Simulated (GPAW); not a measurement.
# Momentum dependence of losses in Sc

Sc, hexagonal, space group P6₃/mmc (No. 194); a = 3.309 Å and c = 5.273 Å. GPAW computed the loss function with PBE in the random-phase approximation, with local fields, on 15 × 15 × 8 k-points and with Lorentzian lines of 0.30 eV full width. Each curve belongs to one momentum that the fast electron hands over, and is widened by a Gaussian of 0.8 eV, much as a spectrometer would do.

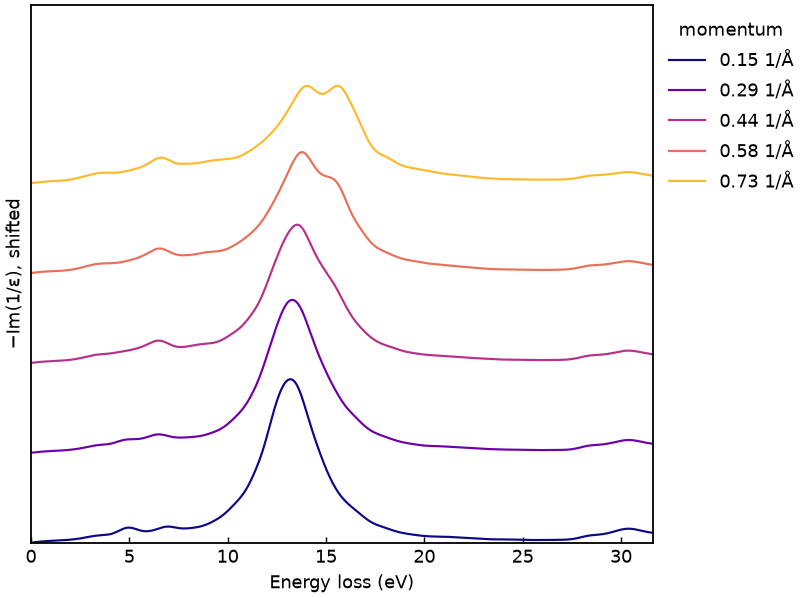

| momentum (1/Å) | highest point (eV) | its height |
| --- | --- | --- |
| 0.15 | 13.2 | 2.98 |
| 0.29 | 13.3 | 2.79 |
| 0.44 | 13.6 | 2.52 |
| 0.58 | 13.8 | 2.20 |
| 0.73 | 15.6 | 1.78 |

The highest point moves up with momentum, from 13.2 to 15.6 eV. Such a step can come from weight that passes from one maximum to another, rather than from one excitation that shifts. All momenta lie at a right angle to the main axis.

The run also holds a curve at 0.88 1/Å, not shown here.

Wall times in the study that this comes from, which may hold more runs than are used here (GPAW, PBE, Sc, 2 atoms, cutoff 500 eV), all on 1 thread of Intel Xeon at 2.50GHz (Skylake/Cascade Lake), shared host:

| run | k-mesh | local-field cutoff | wall time |
| --- | --- | --- | --- |
| SCF | 9×9×4 | – | 36 s |
| states at fixed density | 15×15×8 | – | 11 min |
| loss spectrum | 15×15×8 | 50 eV | 23 min |

Each time is that of one step. Some steps read the files of earlier runs, which need not all be listed here.
